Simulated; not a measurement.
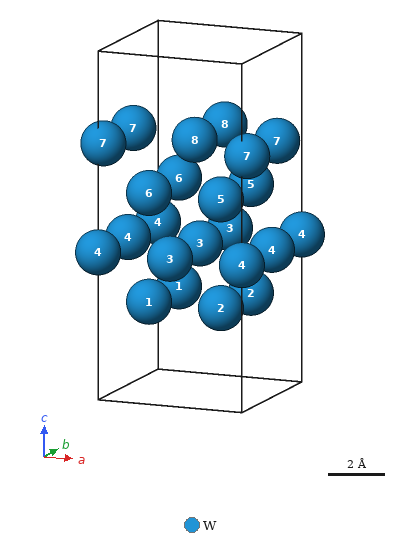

The input geometry (spheres-only view of the 1 × 2 repeat of the cell, with the vacuum cut short, seen slightly off an axis; atoms are numbered from 1 in the order of the input). An atom can appear more than once, as a periodic image.

W: single-point calculation

W (slab, 8 atoms in the cell), computed with DFT, PBEsol, dispersion d3bj, plane waves, PAW, no spin polarisation.

The structure derives from an entry of the Crystallography Open Database. Figures and captions count atoms from 1; the log counts them from 0 in places.

### The input
```yaml
crystal:
  lattice:
    - [5.6540138486, 0.0, 0.0]
    - [0.0, 2.8270069243, 0.0]
    - [0.0, 0.0, 20.9969872999]
  atoms:
    - { symbol: W, position: [0.25, 0.5, 0.3571941009] }
    - { symbol: W, position: [0.75, 0.5, 0.3571941009] }
    - { symbol: W, position: [0.5, 0.0, 0.4523980336] }
    - { symbol: W, position: [0.0, 0.0, 0.4523980336] }
    - { symbol: W, position: [0.7499726411, 0.5003297291, 0.5495263057] }
    - { symbol: W, position: [0.2499825708, 0.5003415632, 0.5495142472] }
    - { symbol: W, position: [-1.3465e-06, 0.176652085, 0.6404519042] }
    - { symbol: W, position: [0.4998999954, -0.1760338764, 0.6404674512] }
basis:
  ecutwfc: "800 eV"
kpoints:
  mp_grid: { grid: [6, 12, 1] }
hamiltonian:
  xc: pbesol
  dispersion: d3bj
scf:
  occupations: { method: gaussian, width: 0.1 }
output:
  forces: true
  eigenvalues: true
efield:
  axis: 3
  dipole_correction: true
  ramp_width: 0.04
```

Machine: 4 threads of Intel Xeon @ 2.50GHz (Skylake/Cascade Lake), 189 GiB of memory available, shared host.

Command:
```bash
dft run input.yaml --threads 4 --pin off --max-ram 10240MiB --backend cpu --events-out ev --progress --plain --runs-dir out
```

### Log
```
Engine: dft, x86_64-unknown-linux-gnu
Pseudopotentials: kind: paw
Pseudopotential: W, paw, valence charge 14, recommended cutoff 420 eV (normal), W.paw
Functional definition: PBEsol
  exchange = pbesol_x
  correlation = pbesol_c
Crystal: 8 atoms, lattice volume = 335.615 Å³
Basis set: ecut = 800 eV, 17355 PW (Γ), exchange–correlation on 108×54×400 points (8 copies of the dense FFT grid, shifted against one another)
Bands: 68, of which v1, the nominal top of the filled ones, is band 56 counted from 1 (55 counted from 0)
Symmetry: 1 space group operations
Space group: P1 (ITA 1), of the structure as read, at distance tolerance 6.9e-5 Å
k-points: 38 of 72 (time reversal used)
Non-local potential: W, projectors of the file, l = 0: 3, l = 1: 2, l = 2: 2, l = 3: 1
PAW form: soft (Blöchl's): semilocal exchange-correlation on the pseudo side does not see the compensation charge
PAW frozen core: W, regenerated for the run's functional, and the local potential with it (the file was generated under x = pbe(κ = 0.804, μ = 0.2195149727645171), c = pbe(β = 0.06672455060314922))
PAW one-centre angular grid: W, 590 points (default); XC on 64 Gauss nodes
Initial density: superposition of atomic densities (neutral atoms: chi_scale 0, normalization atom), corrected by the library's trained network
Initial wavefunctions: pseudopotential atomic-orbital guess
Functional: x = pbesol(κ = 0.804, μ = 0.12345679012345678), c = pbesol(β = 0.046)
SCF iter   1: F=—  HF=-82046.172121 eV  |F-HF|=—  |Δ(HF+E_count)|=         —  Δρ=1.59e-2  dr2=1.01e1  ethr=1.77e-3  p=0.004 e·Å  D=2.27e-3 V/Å  ΔV_dip=-0.05 eV  dr2_dipole=2.76e-1  V_vac-E_F(+/−)=4.85/4.90 eV  ⟨swp⟩=9.2  Hψ=12678  notcnv=0
efield: sawtooth ramp at fractional position 0.9788 (placed from the atoms, in the widest stretch of the axis that holds none; the zero of the levels goes with the place), width 0.0400; the density the first Hamiltonian is built on has a dipole p = 0.004 e·Å; the dipole correction subtracts the counter field D = 2.27e-3 V/Å, which shifts the + side's vacuum level by -0.05 eV against the − side's; the planar-averaged density in the ramp window peaks in size at 7.9e-6 e/Å³
preconditioner: auto → LDOS  [metal: Δε(μ)=0.016 eV  Ē_g=4.240 eV  σ=0.100 eV  W_gap=0.09  n_scr=52 (ndim 8)  ℏωp=14.0 eV  f_vac=0.526  D(μ)=10.47/eV (n_scr^D=64)  β→1.0]
SCF iter   2: F=—  HF=-82045.808442 eV  |F-HF|=—  |Δ(HF+E_count)|=   3.64e-1  Δρ=5.72e-3  dr2=3.15e-1  ethr=1.77e-3  p=0.004 e·Å  D=2.11e-3 V/Å  ΔV_dip=-0.04 eV  dr2_dipole=2.31e-2  V_vac-E_F(+/−)=4.77/4.81 eV  ⟨swp⟩=2.6  Hψ=3465  notcnv=0  defer=121
SCF iter   3: F=—  HF=-82045.788751 eV  |F-HF|=—  |Δ(HF+E_count)|=   1.97e-2  Δρ=1.87e-3  dr2=5.62e-2  ethr=2.81e-4  p=0.001 e·Å  D=5.05e-4 V/Å  ΔV_dip=-0.01 eV  dr2_dipole=1.73e-3  V_vac-E_F(+/−)=4.75/4.76 eV  ⟨swp⟩=2.0  Hψ=3551  notcnv=0  defer=121
SCF iter   4: F=—  HF=-82045.786032 eV  |F-HF|=—  |Δ(HF+E_count)|=   2.72e-3  Δρ=6.58e-4  dr2=4.96e-3  ethr=5.02e-5  p=0.001 e·Å  D=7.54e-4 V/Å  ΔV_dip=-0.02 eV  dr2_dipole=3.28e-5  V_vac-E_F(+/−)=4.73/4.74 eV  ⟨swp⟩=2.0  Hψ=3112  notcnv=0  defer=121
SCF iter   5: F=—  HF=-82045.785684 eV  |F-HF|=—  |Δ(HF+E_count)|=   3.48e-4  Δρ=1.81e-4  dr2=3.49e-4  ethr=4.43e-6  p=0.001 e·Å  D=6.13e-4 V/Å  ΔV_dip=-0.01 eV  dr2_dipole=3.31e-5  V_vac-E_F(+/−)=4.72/4.74 eV  ⟨swp⟩=2.0  Hψ=3373  notcnv=0  defer=121
SCF iter   6: F=—  HF=-82045.785680 eV  |F-HF|=—  |Δ(HF+E_count)|=   4.52e-6  Δρ=7.60e-5  dr2=4.90e-5  ethr=3.12e-7  p=0.001 e·Å  D=5.15e-4 V/Å  ΔV_dip=-0.01 eV  dr2_dipole=4.70e-6  V_vac-E_F(+/−)=4.72/4.73 eV  ⟨swp⟩=2.1  Hψ=3365  notcnv=0  defer=121
SCF iter   7: F=—  HF=-82045.785740 eV  |F-HF|=—  |Δ(HF+E_count)|=   6.02e-5  Δρ=2.64e-5  dr2=4.56e-6  ethr=4.37e-8  p=0.001 e·Å  D=4.81e-4 V/Å  ΔV_dip=-0.01 eV  dr2_dipole=3.39e-7  V_vac-E_F(+/−)=4.72/4.73 eV  ⟨swp⟩=2.1  Hψ=3461  notcnv=0  defer=121
SCF iter   8: F=—  HF=-82045.785741 eV  |F-HF|=—  |Δ(HF+E_count)|=   1.35e-6  Δρ=8.56e-6  dr2=5.19e-7  ethr=4.07e-9  p=0.001 e·Å  D=4.46e-4 V/Å  ΔV_dip=-0.01 eV  dr2_dipole=8.95e-11  V_vac-E_F(+/−)=4.72/4.72 eV  ⟨swp⟩=2.1  Hψ=3397  notcnv=0  defer=121
SCF iter   9: F=-82045.785742 eV  HF=-82045.785742 eV  |F-HF|=4.69e-8  |Δ(HF+E_count)|=   2.26e-7  Δρ=3.35e-6  dr2=5.49e-8  ethr=8.93e-11  p=0.001 e·Å  D=4.33e-4 V/Å  ΔV_dip=-0.01 eV  dr2_dipole=8.31e-10  V_vac-E_F(+/−)=4.72/4.72 eV  ⟨swp⟩=18.4  Hψ=13745  notcnv=0
the search or the solves at the SCF's close seem to have found levels that the self-consistency loop had missed (the run counts 1). By its estimate they hold under 1e-12 electrons; where the run keeps them, the occupations were computed again with them
SCF 1 converged in 9 iterations: F = -82045.785742 eV  dr2 = 5.49e-8
  greatest PAW one-centre occupation: 1.000 electrons in one spin orbital (limit 2), on the W atom at site 0 (counted from 0), in its partial waves of l = 0
```

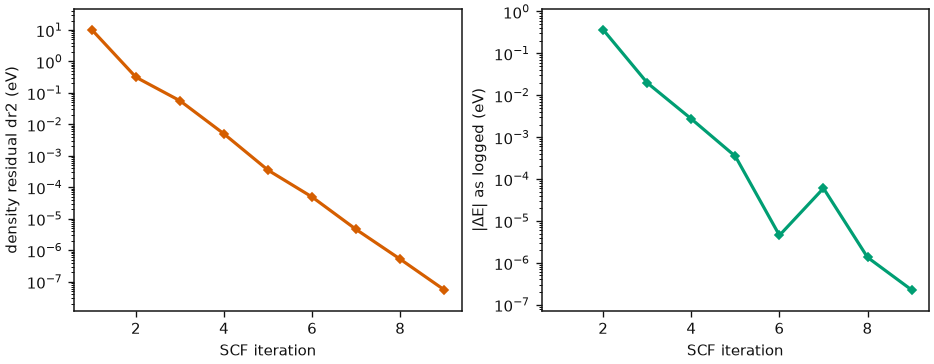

Convergence of the self-consistent field: density residual dr2 and size of the energy change against the SCF iteration. The residual falls at every step.

```
SCF converged after 9 iterations
Free energy (F): -82045.785742 eV
Harris-Foulkes:  -82045.785742 eV  (|F-HF|=4.69e-8)
Internal energy: -82045.727818 eV  (E = F + TS)
E sigma→0 (E₀):  -82045.756780 eV
Entropy (-TS):   -0.057923 eV (-7.240 meV/atom)
Fermi energy:    5.566463 eV
Dipole field:    D = 0.000403 V/Å  (p = 0.000747 e·Å, saw-weighted, corrected)
Work function:   Φ+ = 4.7152 eV   Φ− = 4.7236 eV
Levels:          The Fermi level and band energies are counted from a zero that moves with the ramp; work functions are not
--- Per-component energies (eV) ---
  E_band       = -2504.142375
  E_kinetic    = 3582.753549
  E_local      = -102710.413126  (includes V_loc(G=0)·N_el)
  E_nonlocal   = 34.671171
  E_hartree    = 49748.829455
  E_xc         = -2107.979140
  E_vxc        = -1891.269311  (∫ρ·V_xc dr)
  E_paw        = -67489.348850  (= ΣΔE_a)
  E_vpaw       = -1017.528117  (= ΣTr[D̂ρ^β])
  E_aug_tail   = -0.000039  (compensation charges beyond the density's cutoff)
  E_efield     = 0.000000  (sawtooth field / dipole correction)
  E_vefield    = -0.001006  (∫n·V_field dr)
  E_ewald      = 36897.737688
  E_disp       = -3.752864  (pairwise vdW)
  E_core_change = 1.774337  (= ΣΔE_core)
  E_smearing   = -0.057923  (= −TS)
  E_closure    = -0.000000  (closes the sum)
  Σ components = -82045.785742   (vs F -82045.785742, Δ=0.00e0)
--- Forces (eV/Å), atoms counted from 1 ---
  atom   1  W     -0.00006188    -0.00021205     0.17460172
  atom   2  W      0.00008145    -0.00027521     0.17499594
  atom   3  W      0.00055748    -0.28970457     0.00274592
  atom   4  W     -0.00117697     0.29169255     0.00292423
  atom   5  W     -0.00067919    -0.00000654    -0.05215718
  atom   6  W      0.00018545    -0.00058876    -0.05232365
  atom   7  W     -0.00028174     0.00041176    -0.12450045
  atom   8  W      0.00137558    -0.00131690    -0.12641409
  max |Σ_I F_I| component: 1.28e-4 eV/Å
--- Band table (eV; the first three rows and the last of 38) ---
  k-point 0: bands = ["-68.2913", "-68.2439", "-68.1751", "-68.1274", "-68.0819", "-68.0442", "-67.8944", "-67.8843", "-33.0409", "-32.9850", "-32.9738", "-32.8700", "-32.7847", "-32.7811", "-32.3777", "-32.3236", "-32.2958", "-32.2692", "-32.1961", "-32.1956", "-32.0604", "-32.0493", "-32.0490", "-32.0099", "-31.9676", "-31.9313", "-31.8958", "-31.8515", "-31.8079", "-31.7327", "-31.7169", "-31.7162", "-3.0157", "-1.3590", "0.0328", "0.1350", "0.1580", "0.2253", "1.1548", "1.1951", "1.4627", "2.1606", "3.3434", "3.5545", "3.6116", "3.8775", "4.0801", "4.0803", "4.2357", "4.3535", "4.4730", "4.6518", "5.0789", "5.2874", "5.4849", "5.5677", "5.8619", "5.9363", "6.0471", "6.3294", "6.5957", "6.9798", "7.1762", "7.3997", "7.5551", "8.0840", "8.0894", "8.2723"]
  k-point 1: bands = ["-68.2882", "-68.2413", "-68.1714", "-68.1254", "-68.0794", "-68.0415", "-67.8925", "-67.8816", "-33.0303", "-32.9686", "-32.9608", "-32.8651", "-32.7804", "-32.7764", "-32.3901", "-32.3274", "-32.3206", "-32.2942", "-32.2084", "-32.1890", "-32.1011", "-32.0874", "-32.0793", "-32.0407", "-31.9742", "-31.9677", "-31.9223", "-31.8504", "-31.8392", "-31.7652", "-31.7220", "-31.7141", "-2.8172", "-1.1821", "0.1905", "0.2980", "0.3537", "0.4139", "1.2939", "1.3807", "1.6231", "2.2915", "3.2672", "3.4267", "3.4629", "3.7514", "3.9349", "4.2058", "4.2652", "4.2913", "4.3658", "4.7449", "4.9643", "5.2331", "5.3203", "5.5484", "5.6124", "5.9215", "6.0729", "6.1533", "6.4722", "6.9522", "7.0419", "7.1626", "7.5108", "7.6576", "7.8479", "7.8601"]
  k-point 2: bands = ["-68.2795", "-68.2341", "-68.1611", "-68.1199", "-68.0725", "-68.0342", "-67.8873", "-67.8743", "-33.0046", "-32.9271", "-32.9227", "-32.8520", "-32.7827", "-32.7549", "-32.4430", "-32.4229", "-32.3466", "-32.3275", "-32.2574", "-32.2037", "-32.1762", "-32.1686", "-32.1633", "-32.1304", "-32.0806", "-31.9769", "-31.9732", "-31.9206", "-31.8478", "-31.8324", "-31.7299", "-31.7175", "-2.2613", "-0.7266", "0.5801", "0.6813", "0.8283", "0.8848", "1.5970", "1.7810", "1.7956", "2.6903", "2.8628", "3.0926", "3.2959", "3.6597", "3.8973", "4.0498", "4.0875", "4.1196", "4.4729", "4.8206", "4.9745", "5.2078", "5.2432", "5.3348", "5.3759", "5.7407", "5.9390", "6.0997", "6.1474", "6.6819", "6.6829", "7.2298", "7.2370", "7.3238", "7.5497", "8.1588"]
  k-point 37: bands = ["-68.2244", "-68.2244", "-68.1073", "-68.1071", "-68.0244", "-68.0242", "-67.8559", "-67.8558", "-32.8945", "-32.8942", "-32.8647", "-32.8646", "-32.8196", "-32.8195", "-32.7828", "-32.7827", "-32.4782", "-32.4781", "-32.4384", "-32.4382", "-32.3971", "-32.3970", "-32.3049", "-32.3048", "-32.2036", "-32.2034", "-32.1224", "-32.1219", "-31.9173", "-31.9171", "-31.8097", "-31.8095", "0.9067", "0.9071", "1.1436", "1.1438", "1.2840", "1.2844", "1.5808", "1.5809", "2.4436", "2.4440", "2.5184", "2.5185", "2.7056", "2.7062", "3.0218", "3.0226", "4.3471", "4.3476", "4.7860", "4.7868", "5.5699", "5.5700", "6.0788", "6.0795", "6.3222", "6.3231", "6.4534", "6.4537", "6.9083", "6.9086", "7.7267", "7.7278", "8.3831", "8.3833", "8.6132", "8.6142"]
```

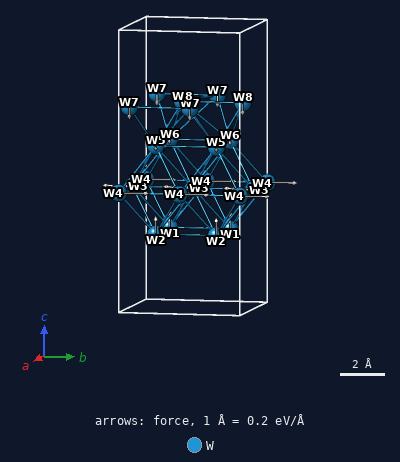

Forces on the atoms as white arrows (ball-and-stick view of the 1 × 2 repeat of the cell, with the vacuum cut short, seen slightly off an axis; atoms are numbered from 1 in the order of the input). The largest act on W3, W4 (0.29 eV/Å); W1, W2 (0.17 eV/Å); W7, W8 (0.13 eV/Å). The geometry is not a stationary point of this energy.

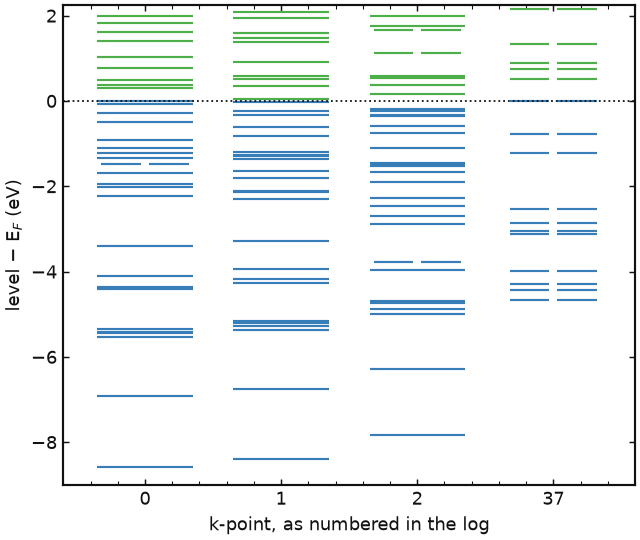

Kohn–Sham levels near the Fermi level (dotted) at the few k-points that the log prints; levels within 0.02 eV of each other stand side by side. The system is metallic on the full mesh.

### Results in brief

```tsv
quantity	value
outcome	converged
electrons treated	112
free energy	−82045.7857 eV
Fermi energy	5.566 eV
gap on the k-point mesh	none (metallic)
largest force (length of the vector)	0.292 eV/Å
wall time	1.7 min (CPU time 6.7 min)
peak memory	2.6 GiB
```

### Remarks

Settings chosen away from the usual ones: basis.ecutwfc set to 800 eV (from 420); hamiltonian.dispersion set to d3bj. Spin–orbit coupling is left out, which matters for W.
